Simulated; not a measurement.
## NbCd3H: single-point calculation

The run: single-point calculation of NbCd3H (5 atoms in the cell). Method and program: DFT, PBE, plane waves, PAW, no spin polarisation.

The structure derives from an entry of the Crystallography Open Database.

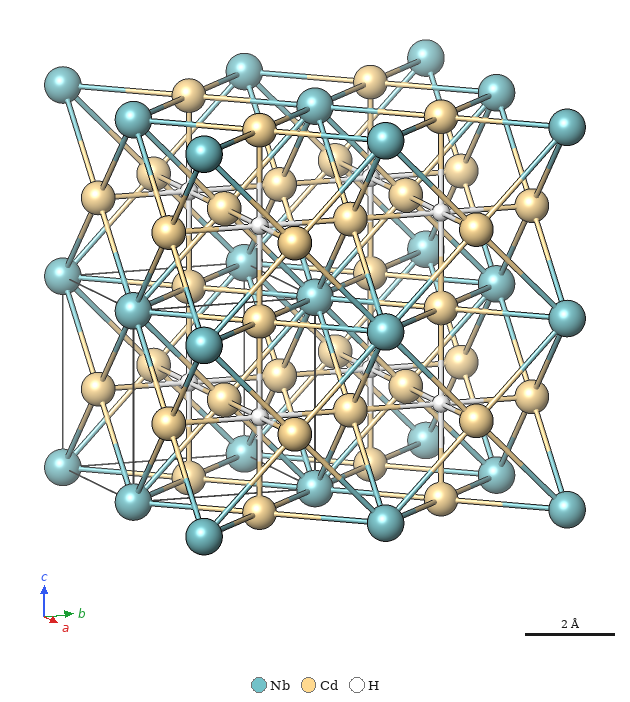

**Figure 1.** The structure (ball-and-stick view of the cell of the calculation, repeated 2 × 2 × 2, seen slightly off an axis). An atom can appear more than once, as a periodic image.

### Summary

| quantity | value |
| --- | --- |
| outcome | converged |
| space group (tolerance 0.01 Å) | Pm-3m (221) |
| electrons treated | 74 |
| free energy | −29329.0706 eV |
| Fermi energy | 14.904 eV |
| gap on the k-point mesh | none (metallic) |
| pressure | 0.01 GPa |
| largest force (length of the vector) | under 0.001 eV/Å |
| hardware | 2 threads of Intel Xeon (Sapphire Rapids), 16 GiB of memory available, shared host |
| wall time | 2 s (CPU time 3.8 s) |
| peak memory | 0.47 GiB |

Settings chosen away from the usual ones: basis.ecutwfc set to 400 eV (from 420). These settings are looser than, or depart from, a standard set-up, so the numbers are not reference values for this system. Warnings of the run: the cutoff is below the recommended one.

### Input
```yaml
crystal:
  lattice:
    - [4.3844881849, 0.0, 0.0]
    - [0.0, 4.3844881849, 0.0]
    - [0.0, 0.0, 4.3844881849]
  atoms:
    - { symbol: Nb, position: [1.0, 0.0, 1.0] }
    - { symbol: Cd, position: [1.0, 0.5, 0.5] }
    - { symbol: Cd, position: [0.5, 0.0, 0.5] }
    - { symbol: Cd, position: [0.5, 0.5, 0.0] }
    - { symbol: H, position: [0.5, 0.5, 0.5] }
basis:
  ecutwfc: "400 eV"
kpoints:
  mp_grid: { grid: [8, 8, 8] }
hamiltonian:
  xc: pbe
scf:
  occupations: { method: gaussian, width: 0.1 }
output:
  forces: true
  eigenvalues: true
  stress: true
```

Launch command:
```bash
dft run input.yaml --threads 2 --pin off --max-ram 5120MiB --backend cpu --events-out ev --progress --plain --runs-dir out
```

### Output
```
Warning: basis.ecutwfc = 400 eV is below the records' recommended 420 eV, and the density's cutoff is lower with it unless basis.ecutrho_ratio is high enough to keep the records' density cutoff: compare with a run at a higher cutoff
Engine: dft, x86_64-unknown-linux-gnu
Pseudopotentials: kind: paw
Pseudopotential: Nb, paw, valence charge 13, recommended cutoff 420 eV (normal), Nb.paw
Pseudopotential: Cd, paw, valence charge 20, recommended cutoff 420 eV (normal), Cd.paw
Pseudopotential: H, paw, valence charge 1, recommended cutoff 420 eV (normal), H.paw
Functional definition: PBE
  parameter kappa = 0.804
  parameter beta = 0.06672455060314922
  exchange = pbe_x(kappa = kappa, mu = beta*pi^2/3)
  correlation = pbe_c(beta = beta)
Crystal: 5 atoms, lattice volume = 84.286 Å³
Basis set: ecut = 400 eV, 1551 PW (Γ), exchange–correlation on 60×60×60 points (8 copies of the dense FFT grid, shifted against one another)
Bands: 45, of which v1, the nominal top of the filled ones, is band 37 counted from 1 (36 counted from 0)
Symmetry: 48 space group operations
Space group: Pm-3m (ITA 221), of the structure as read, at distance tolerance 4.4e-5 Å
k-points: 35 of 512
Non-local potential: Nb, projectors of the file, l = 0: 3, l = 1: 2, l = 2: 2, l = 3: 1
Non-local potential: Cd, projectors of the file, l = 0: 3, l = 1: 2, l = 2: 2, l = 3: 1
Non-local potential: H, projectors of the file, l = 0: 2, l = 1: 1
PAW form: soft (Blöchl's): semilocal exchange-correlation on the pseudo side does not see the compensation charge
PAW one-centre angular grid: Nb, 590 points (default); XC on 64 Gauss nodes
PAW one-centre angular grid: Cd, 590 points (default); XC on 64 Gauss nodes
PAW one-centre angular grid: H, 110 points (default); XC on 64 Gauss nodes
Initial density: superposition of atomic densities (neutral atoms: chi_scale 0, normalization atom), corrected by the library's trained network
Initial wavefunctions: pseudopotential atomic-orbital guess
Functional: x = pbe(κ = 0.804, μ = 0.2195149727645171), c = pbe(β = 0.06672455060314922)
SCF iter   1: F=—  HF=-29329.086090 eV  |F-HF|=—  |Δ(HF+E_count)|=         —  Δρ=7.56e-3  dr2=5.52e-2  ethr=1.77e-3  ⟨swp⟩=6.1  Hψ=5288  notcnv=0  defer=11
preconditioner: auto → Kerker (q_TF=auto, 2.670 Å⁻¹)  [metal: Δε(μ)=0.065 eV  Ē_g=10.423 eV  σ=0.100 eV  W_gap=0.35  n_scr=26 (ndim 8)  ℏωp=26.2 eV  f_vac=0.000  D(μ)=2.65/eV (n_scr^D=18)]
SCF iter   2: F=—  HF=-29329.077547 eV  |F-HF|=—  |Δ(HF+E_count)|=   8.54e-3  Δρ=4.75e-3  dr2=2.32e-2  ethr=7.46e-5  ⟨swp⟩=1.0  Hψ=1855  notcnv=0  defer=16
SCF iter   3: F=—  HF=-29329.070564 eV  |F-HF|=—  |Δ(HF+E_count)|=   6.98e-3  Δρ=5.27e-4  dr2=8.42e-5  ethr=3.13e-5  ⟨swp⟩=2.0  Hψ=2199  notcnv=0  defer=16
SCF iter   4: F=—  HF=-29329.070590 eV  |F-HF|=—  |Δ(HF+E_count)|=   2.60e-5  Δρ=1.41e-4  dr2=1.36e-5  ethr=1.14e-7  ⟨swp⟩=2.0  Hψ=2194  notcnv=0  defer=16
SCF iter   5: F=—  HF=-29329.070589 eV  |F-HF|=—  |Δ(HF+E_count)|=   4.85e-7  Δρ=3.44e-5  dr2=1.14e-6  ethr=1.84e-8  ⟨swp⟩=2.4  Hψ=2417  notcnv=0  defer=16
SCF iter   6: F=-29329.070589 eV  HF=-29329.070589 eV  |F-HF|=3.36e-8  |Δ(HF+E_count)|=   9.26e-8  Δρ=9.73e-6  dr2=6.87e-8  ethr=1.35e-10  ⟨swp⟩=8.2  Hψ=6357  notcnv=0
SCF 1 converged in 6 iterations: F = -29329.070589 eV  dr2 = 6.87e-8
  greatest PAW one-centre occupation: 1.000 electrons in one spin orbital (limit 2), on the Cd atom at site 3 (counted from 0), in its partial waves of l = 0
SCF converged after 6 iterations
Free energy (F): -29329.070589 eV
Harris-Foulkes:  -29329.070589 eV  (|F-HF|=3.36e-8)
Internal energy: -29329.054334 eV  (E = F + TS)
E sigma→0 (E₀):  -29329.062461 eV
Entropy (-TS):   -0.016256 eV (-3.251 meV/atom)
Fermi energy:    14.904215 eV
--- Per-component energies (eV) ---
  E_band       = -1233.696259
  E_kinetic    = 1917.528427
  E_local      = -9654.706014  (includes V_loc(G=0)·N_el)
  E_nonlocal   = 218.267687
  E_hartree    = 4446.945306
  E_xc         = -714.745926
  E_vxc        = -889.786720  (∫ρ·V_xc dr)
  E_paw        = -15318.148014  (= ΣΔE_a)
  E_vpaw       = -1718.907859  (= ΣTr[D̂ρ^β])
  E_aug_tail   = -0.001182  (compensation charges beyond the density's cutoff)
  E_ewald      = -10224.194618
  E_smearing   = -0.016256  (= −TS)
  E_closure    = 0.000000  (closes the sum)
  Σ components = -29329.070589   (vs F -29329.070589, Δ=0.00e0)
--- Forces (eV/Å), atoms counted from 1 ---
  atom   1  Nb     0.00000000     0.00000000     0.00000000
  atom   2  Cd     0.00000000    -0.00000000     0.00000000
  atom   3  Cd     0.00000000    -0.00000000     0.00000000
  atom   4  Cd     0.00000000    -0.00000000     0.00000000
  atom   5  H     -0.00000000     0.00000000     0.00000000
  max |Σ_I F_I| component: 6.12e-28 eV/Å
--- Stress (GPa, compression-positive) ---
        0.006827      -0.000000       0.000000
        0.000000       0.006827      -0.000000
        0.000000       0.000000       0.006827
  P = ⅓ Tr σ = 0.0068 GPa (0.068 kbar)
--- Band table (eV; the first three rows and the last of 35) ---
  k-point 0: bands = ["-87.5054", "-87.5022", "-87.5022", "-48.5838", "-48.5838", "-48.5838", "-48.5373", "-48.5373", "-48.5373", "-48.5362", "-48.5362", "-48.5362", "-40.0870", "-16.1328", "-16.1328", "-16.1328", "4.4469", "5.7969", "5.7969", "5.7969", "6.0698", "6.0698", "6.5842", "6.6289", "6.6289", "6.6289", "6.8952", "6.8952", "7.2337", "7.3057", "7.3057", "7.3057", "13.9319", "13.9319", "14.8975", "14.8975", "14.8975", "15.2906", "15.9778", "15.9778", "15.9778", "19.7942", "19.7942", "21.9699", "21.9699"]
  k-point 1: bands = ["-87.5052", "-87.5023", "-87.5022", "-48.5835", "-48.5835", "-48.5833", "-48.5375", "-48.5375", "-48.5373", "-48.5368", "-48.5363", "-48.5363", "-40.0869", "-16.1347", "-16.1329", "-16.1329", "4.5227", "5.8131", "5.8390", "5.8390", "6.0913", "6.1141", "6.6122", "6.6357", "6.6357", "6.6836", "6.8674", "6.8970", "7.2046", "7.2332", "7.2332", "7.3058", "12.9833", "13.9639", "14.6467", "14.7267", "14.7267", "15.9689", "16.1901", "16.2579", "16.2579", "19.2978", "20.2581", "21.9807", "21.9807"]
  k-point 2: bands = ["-87.5050", "-87.5026", "-87.5022", "-48.5828", "-48.5828", "-48.5818", "-48.5384", "-48.5380", "-48.5380", "-48.5374", "-48.5366", "-48.5366", "-40.0868", "-16.1392", "-16.1330", "-16.1330", "4.7217", "5.8556", "5.9618", "5.9618", "6.1429", "6.2346", "6.5685", "6.6477", "6.6477", "6.6940", "6.8993", "7.0441", "7.0441", "7.0867", "7.1232", "7.3059", "11.4466", "14.0518", "14.4231", "14.4231", "14.8561", "15.9474", "16.5849", "16.9240", "16.9240", "18.4255", "21.0761", "21.3375", "21.3375"]
  k-point 34: bands = ["-87.5032", "-87.5032", "-87.5032", "-48.6029", "-48.5679", "-48.5679", "-48.5505", "-48.5505", "-48.5505", "-48.5277", "-48.5277", "-48.5277", "-40.0862", "-16.1414", "-16.1414", "-16.1414", "5.8749", "5.8749", "5.8749", "5.9038", "6.3348", "6.3348", "6.3348", "6.6206", "6.6206", "6.6206", "6.7817", "6.7817", "7.2243", "7.2243", "7.2243", "8.6835", "12.3904", "12.3904", "12.3904", "13.8079", "13.8079", "13.8079", "16.2677", "16.2677", "17.9027", "18.3951", "18.3951", "18.3951", "22.0826"]
```
